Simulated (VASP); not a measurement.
# Cu2P2O7: pressure against volume scale, fitted and tested on a withheld row

System: Cu2P2O7, 4 Cu, 4 P and 14 O in the cell, space group C2/c. From the study “Cu2P2O7: structure and properties in VASP”.

Method: r2SCAN, no spin polarisation; plane waves and PAW (Cu, P, O) (VASP 6.6.1). Settings shared by all rows: PAW datasets (Cu, P, O), PAW release PBE 64, 5×5×3 k-mesh, ENCUT 520 eV, ISMEAR 0, SIGMA 0.05 eV. A metal found without U or exact exchange in such a compound may be an artefact of the functional and of the small cell. Magnetism was not tested. No search among competing phases was made, and a listed structure need not be the one stable at ambient conditions. All values are for a static lattice at zero temperature.

Computed values, one withheld:

```csv
volume scale,pressure (GPa)
0.94,14.14
0.96,8.94
0.98,4.28
1,0.09
1.02,?
1.04,-7.13
1.06,-10.13
```

Q: Choose a law, fit it, and give the withheld pressure (volume scale = 1.02).

**Law.** The bulk modulus is B = −dP/d ln V, and it changes with volume, so the pressure is fitted as a parabola in u = ln(V/1). In symbols, P = c0 + c1 u + c2 u², with pressure in GPa.

**Fit.** Least squares on 6 rows gives c0 = 0.063653, c1 = -200.309 and c2 = 435.387.

```csv
volume scale,u,computed,fit,computed − fit
0.94,-0.061875,14.14,14.125,0.015
0.96,-0.040822,8.94,8.966,-0.026
0.98,-0.020203,4.28,4.288,-0.008
1,0,0.09,0.064,0.026
1.04,0.039221,-7.13,-7.123,-0.007
1.06,0.058269,-10.13,-10.130,0.000
```

At V = 1, where u = 0, the slope gives B = −dP/d ln V = 200 GPa. The fit crosses zero pressure at u = 3.2e-4, V = 1.

Shape and fractional positions are held, so this modulus can lie above that of a cell free to relax.

**Prediction.** At volume scale = 1.02, u = 0.019803, so the law predicts -3.732 GPa. The computed value is -3.72 GPa, 0.012 above the prediction (0.3 % of it). The row lies between fitted rows, so this is an interpolation. The miss is smaller than the rms residual of the fit, 0.017.

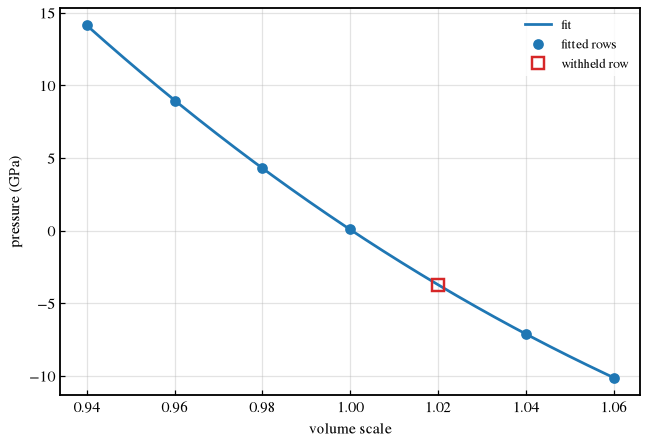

The rows, the fitted law and the withheld row.

Wall times in the study that this comes from, which may hold more runs than are used here (VASP, SCF, r2SCAN, Cu2P2O7, 22 atoms, k-mesh 5×5×3, cutoff 520 eV): 6 runs, 2.6 to 3.6 min each, on 8 MPI ranks of Intel Xeon 6975P-C (Granite Rapids), shared host.

[Lines on the potential files, build, host, timing and source positions are cut from VASP's logs without a mark.]

[Logs are printed without paths, hosts, clocks, repeated set-up lines and the standing remarks that a program may print on its own settings, such as how far it seeks lower states.]

[Hosts, paths, dates, database ids (printed as entryN), source tags and the programs' standing remarks are cut or masked in the printed files.]

[A measured line is paired with the nearest computed mode of its activity, which favours agreement.]

[In band tables of VASP the shares of atoms and orbitals are scaled to a sum of 1 inside the atoms' spheres.]
